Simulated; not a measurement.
**Field-gradient calculation, with input and output: GdMg26O27 (charge +1) (part 1 of 4)**

GdMg26O27 (defect cell, 54 atoms in the cell, total charge +1), computed with DFT, PBE, plane-wave PAW, default files, scalar-relativistic, spin-polarised.

The structure derives from an entry of the Crystallography Open Database. It belongs to a series of runs on one base structure; here: Gd on a Mg site, charge +1, host positions.

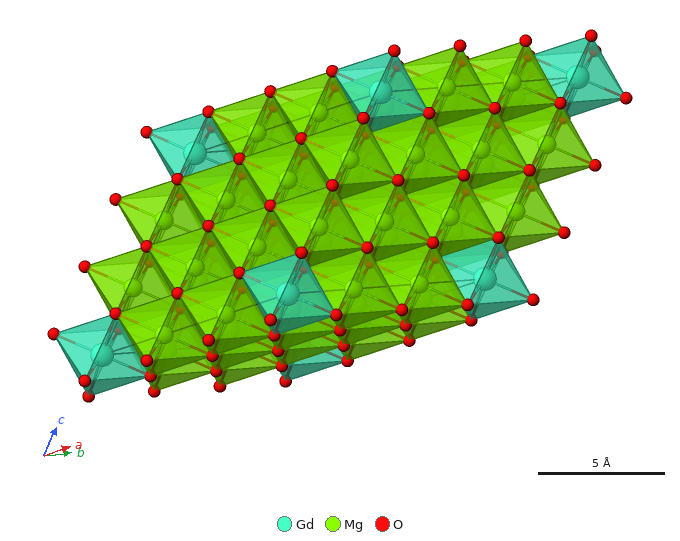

**Figure 1.** The structure (polyhedral view of the cell of the calculation, seen at an oblique angle; polyhedra are completed across the faces of the cell).

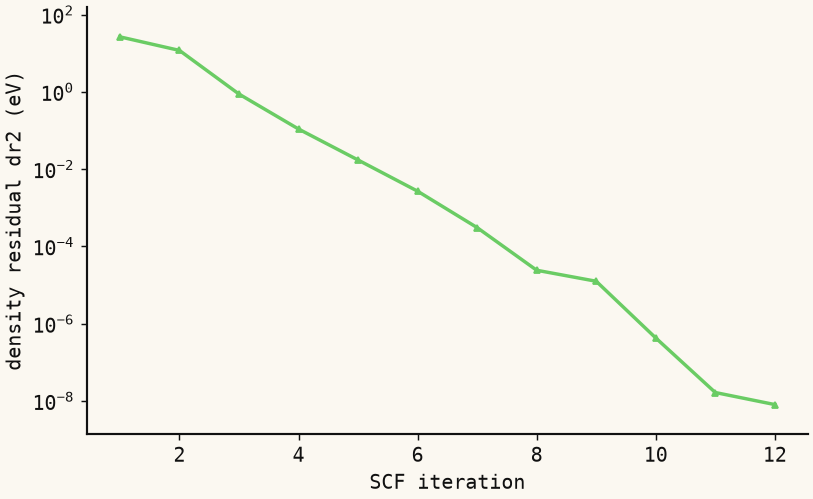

**Figure 2.** Convergence of the self-consistent field: density residual dr2 against the SCF iteration. The residual falls at every step.

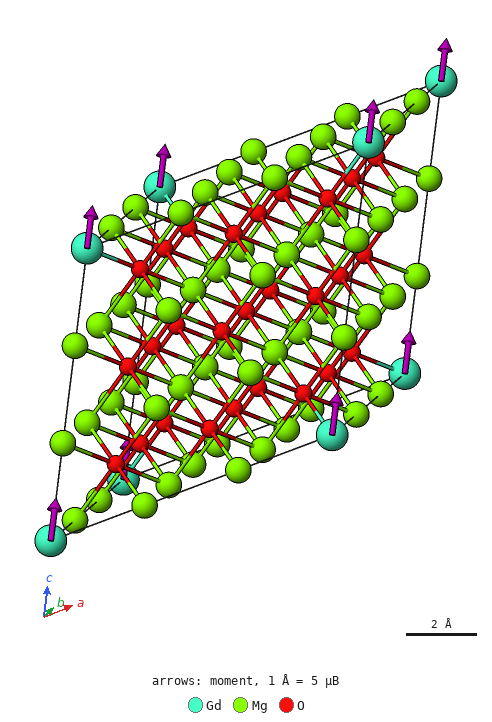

**Figure 3.** Magnetic moments of the sites as pink arrows (ball-and-stick view of the cell of the calculation, seen slightly off an axis); small moments hardly show. The run is collinear, so the axis drawn is arbitrary. Site moments: Gd1 (6.64 μB). They are counted near the atoms and needn't add up to the moment of the cell. Atoms are counted from 1 in the order of the input.

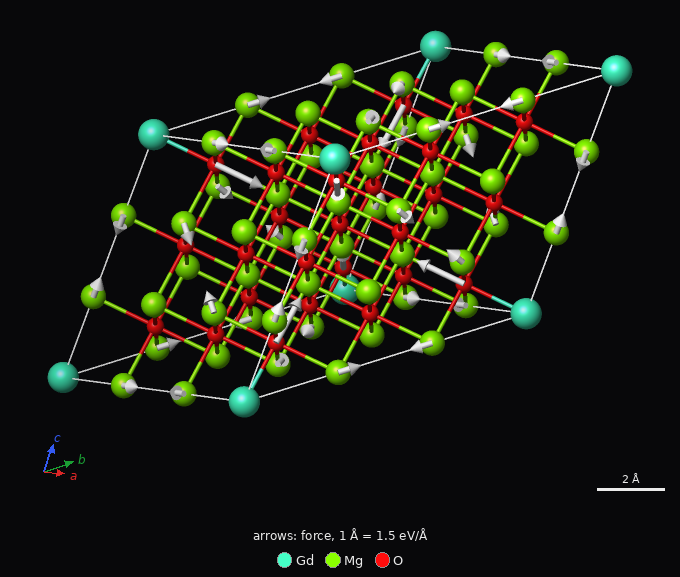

**Figure 4.** Forces on the atoms as white arrows (ball-and-stick view of the cell of the calculation, seen at an oblique angle); the smallest are left out. The largest act on O30, O34, O36, O46, O48, O52 (2.45 eV/Å); Mg2, Mg3, Mg4, Mg6, Mg7, Mg8 and 6 more (1.12 eV/Å). Atoms are counted from 1 in the order of the input and aren't labelled in the picture. The geometry is not a stationary point of this energy.

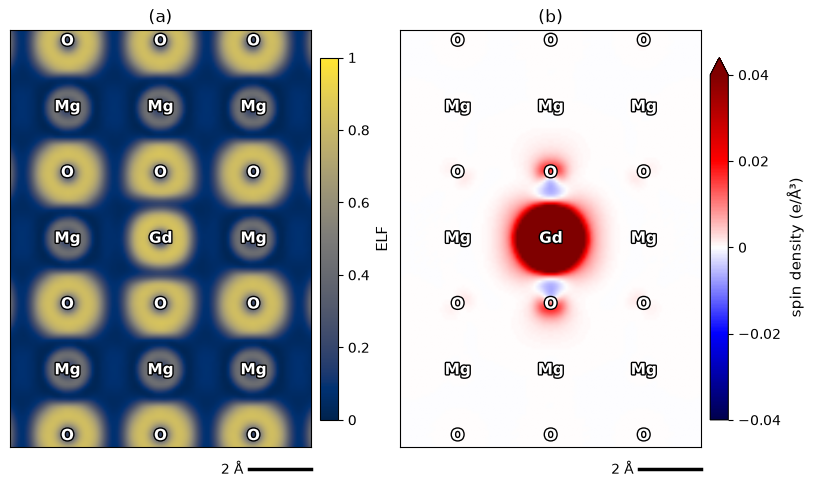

**Figure 5.** (a) electron localisation function; (b) spin density on the (11̄0) plane of the calculation cell. Atoms in the plane: Gd, Mg and O. Mg–O (2.11 Å): the ELF is about 0.35 at the midpoint, as expected for a contact without a shared pair. Gd–O (2.11 Å): the ELF peaks at about 0.80 in the valence shell of O, 0.6 Å from its nucleus, and drops to about 0.20 between the two atoms. The strong features right at Gd lie inside the PAW spheres (semicore, d or f shells) and say nothing about bonding. The largest spin moments sit on Gd: +6.6 μB in one cell of 54 atoms: a single local moment. The cell of the calculation (54 atoms) carries 7.0 μB net. The fields are those of the smooth PAW valence density.

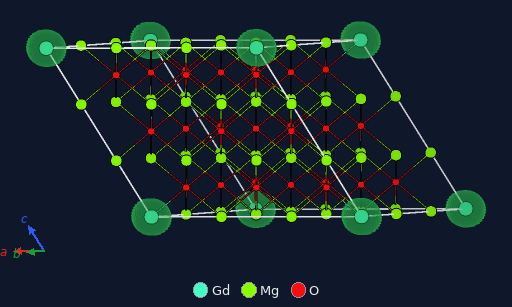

**Figure 6.** Isosurface of the spin density at +0.4 e/Å³ (green), seen at an oblique angle. Sticks mark near contacts. The outline is the calculation cell. The largest spin moments sit on Gd: +6.6 μB in one cell of 54 atoms: a single local moment. The cell of the calculation (54 atoms) carries 7.0 μB net.

The input that produced these results follows, with the program's output.

The input
```yaml
crystal:
  lattice:
    - [0.0, 6.3255, 6.3255]
    - [6.3255, 0.0, 6.3255]
    - [6.3255, 6.3255, 0.0]
  atoms:
    - { symbol: Gd, position: [0.0, 0.0, 0.0], spin: 7.0 }
    - { symbol: Mg, position: [0.0, 0.0, 0.3333333333] }
    - { symbol: Mg, position: [0.0, 0.0, 0.6666666667] }
    - { symbol: Mg, position: [0.0, 0.3333333333, 0.0] }
    - { symbol: Mg, position: [0.0, 0.3333333333, 0.3333333333] }
    - { symbol: Mg, position: [0.0, 0.3333333333, 0.6666666667] }
    - { symbol: Mg, position: [0.0, 0.6666666667, 0.0] }
    - { symbol: Mg, position: [0.0, 0.6666666667, 0.3333333333] }
    - { symbol: Mg, position: [0.0, 0.6666666667, 0.6666666667] }
    - { symbol: Mg, position: [0.3333333333, 0.0, 0.0] }
    - { symbol: Mg, position: [0.3333333333, 0.0, 0.3333333333] }
    - { symbol: Mg, position: [0.3333333333, 0.0, 0.6666666667] }
    - { symbol: Mg, position: [0.3333333333, 0.3333333333, 0.0] }
    - { symbol: Mg, position: [0.3333333333, 0.3333333333, 0.3333333333] }
    - { symbol: Mg, position: [0.3333333333, 0.3333333333, 0.6666666667] }
    - { symbol: Mg, position: [0.3333333333, 0.6666666667, 0.0] }
    - { symbol: Mg, position: [0.3333333333, 0.6666666667, 0.3333333333] }
    - { symbol: Mg, position: [0.3333333333, 0.6666666667, 0.6666666667] }
    - { symbol: Mg, position: [0.6666666667, 0.0, 0.0] }
    - { symbol: Mg, position: [0.6666666667, 0.0, 0.3333333333] }
    - { symbol: Mg, position: [0.6666666667, 0.0, 0.6666666667] }
    - { symbol: Mg, position: [0.6666666667, 0.3333333333, 0.0] }
    - { symbol: Mg, position: [0.6666666667, 0.3333333333, 0.3333333333] }
    - { symbol: Mg, position: [0.6666666667, 0.3333333333, 0.6666666667] }
    - { symbol: Mg, position: [0.6666666667, 0.6666666667, 0.0] }
    - { symbol: Mg, position: [0.6666666667, 0.6666666667, 0.3333333333] }
    - { symbol: Mg, position: [0.6666666667, 0.6666666667, 0.6666666667] }
    - { symbol: O, position: [0.1666666667, 0.1666666667, 0.1666666667] }
    - { symbol: O, position: [0.1666666667, 0.1666666667, 0.5] }
    - { symbol: O, position: [0.1666666667, 0.1666666667, 0.8333333333] }
    - { symbol: O, position: [0.1666666667, 0.5, 0.1666666667] }
    - { symbol: O, position: [0.1666666667, 0.5, 0.5] }
    - { symbol: O, position: [0.1666666667, 0.5, 0.8333333333] }
    - { symbol: O, position: [0.1666666667, 0.8333333333, 0.1666666667] }
    - { symbol: O, position: [0.1666666667, 0.8333333333, 0.5] }
    - { symbol: O, position: [0.1666666667, 0.8333333333, 0.8333333333] }
    - { symbol: O, position: [0.5, 0.1666666667, 0.1666666667] }
    - { symbol: O, position: [0.5, 0.1666666667, 0.5] }
    - { symbol: O, position: [0.5, 0.1666666667, 0.8333333333] }
    - { symbol: O, position: [0.5, 0.5, 0.1666666667] }
    - { symbol: O, position: [0.5, 0.5, 0.5] }
    - { symbol: O, position: [0.5, 0.5, 0.8333333333] }
    - { symbol: O, position: [0.5, 0.8333333333, 0.1666666667] }
    - { symbol: O, position: [0.5, 0.8333333333, 0.5] }
    - { symbol: O, position: [0.5, 0.8333333333, 0.8333333333] }
    - { symbol: O, position: [0.8333333333, 0.1666666667, 0.1666666667] }
    - { symbol: O, position: [0.8333333333, 0.1666666667, 0.5] }
    - { symbol: O, position: [0.8333333333, 0.1666666667, 0.8333333333] }
    - { symbol: O, position: [0.8333333333, 0.5, 0.1666666667] }
    - { symbol: O, position: [0.8333333333, 0.5, 0.5] }
    - { symbol: O, position: [0.8333333333, 0.5, 0.8333333333] }
    - { symbol: O, position: [0.8333333333, 0.8333333333, 0.1666666667] }
    - { symbol: O, position: [0.8333333333, 0.8333333333, 0.5] }
    - { symbol: O, position: [0.8333333333, 0.8333333333, 0.8333333333] }
magnetization:
  spin_polarized: true
total_charge: 1
kpoints:
  mp_grid: { grid: [3, 3, 3] }
scf:
  occupations: { method: fermi_dirac, width: 0.01 }
hamiltonian:
  xc: pbe
  pseudopotentials: { kind: paw }
output:
  forces: true
  stress: true
  populations: true
  efg:
    quadrupole_moments_barn: { Gd: 1.27, Mg: 0.1994, O: -0.02558 }
    contact_densities: true
  write_density: true
  write_potential: true
  elf: true
  volumetric_format: npy
```

Command:
```bash
dft run input.yaml --threads 4 --pin off --max-ram 8192MiB --backend cpu --events-out ev --progress --plain --runs-dir out
```

Log
```
Gd: projections on atomic orbitals take those of the free atom [Kr 4d10] 4f7 5s2 5p6 5d1 6s2, of charge +0.00 (hamiltonian.pseudopotentials.projection_atoms); the dataset's partial waves leave at most 2.5e-4 of an orbital's norm unspanned inside its sphere
Gd: output.efg is read without spin–orbit coupling, which moves field gradients at and beside such atoms by some per cent and up to a factor of two; PAW files take it under magnetization.noncollinear and magnetization.spin_orbit
Engine: dft, x86_64-unknown-linux-gnu
Pseudopotentials: kind: paw
Pseudopotential: Gd, paw, valence charge 18, recommended cutoff 420 eV (normal), Gd.paw
Pseudopotential: Mg, paw, valence charge 10, recommended cutoff 420 eV (normal), Mg.paw
Pseudopotential: O, paw, valence charge 6, recommended cutoff 420 eV (normal), O.paw
Functional definition: PBE
  parameter kappa = 0.804
  parameter beta = 0.06672455060314922
  exchange = pbe_x(kappa = kappa, mu = beta*pi^2/3)
  correlation = pbe_c(beta = beta)
Crystal: 54 atoms, lattice volume = 506.191 Å³
Basis set: ecut = 420 eV, 9841 PW (Γ), exchange–correlation on 120×120×120 points (8 copies of the dense FFT grid, shifted against one another)
Bands: 277, of which v1, the nominal top of the filled ones, is band 220 counted from 1 (219 counted from 0)
Symmetry: 48 space group operations
Space group: Fm-3m (ITA 225), of the structure as read, at distance tolerance 8.0e-5 Å
Magnetic group: BNS 225.116 (UNI 1618), of the structure as read, at distance tolerance 8.0e-5 Å
k-points: 4 of 27
Non-local potential: Gd, projectors of the file, l = 0: 3, l = 1: 2, l = 2: 2, l = 3: 3
Non-local potential: Mg, projectors of the file, l = 0: 3, l = 1: 2, l = 2: 1
Non-local potential: O, projectors of the file, l = 0: 2, l = 1: 2, l = 2: 1
PAW form: soft (Blöchl's): semilocal exchange-correlation on the pseudo side does not see the compensation charge
PAW one-centre angular grid: Gd, 590 points (default); XC on 64 Gauss nodes
PAW one-centre angular grid: Mg, 110 points (default); XC on 64 Gauss nodes
PAW one-centre angular grid: O, 110 points (default); XC on 64 Gauss nodes
Initial density: superposition of atomic densities (chi_scale 0.1, normalization cell, long waves kept (reshape's long-wave potential 0.13 eV rms))
Starting moments: Σ|m| = 7 μB on 1 of 54 sites
Initial wavefunctions: pseudopotential atomic-orbital guess
Functional: x = pbe(κ = 0.804, μ = 0.2195149727645171), c = pbe(β = 0.06672455060314922)
```

The run behind this (54 atoms in its input) needed 31 s on 4 threads of Intel Xeon 6975P-C (Granite Rapids). The machine was shared with other jobs. The program was a development build.
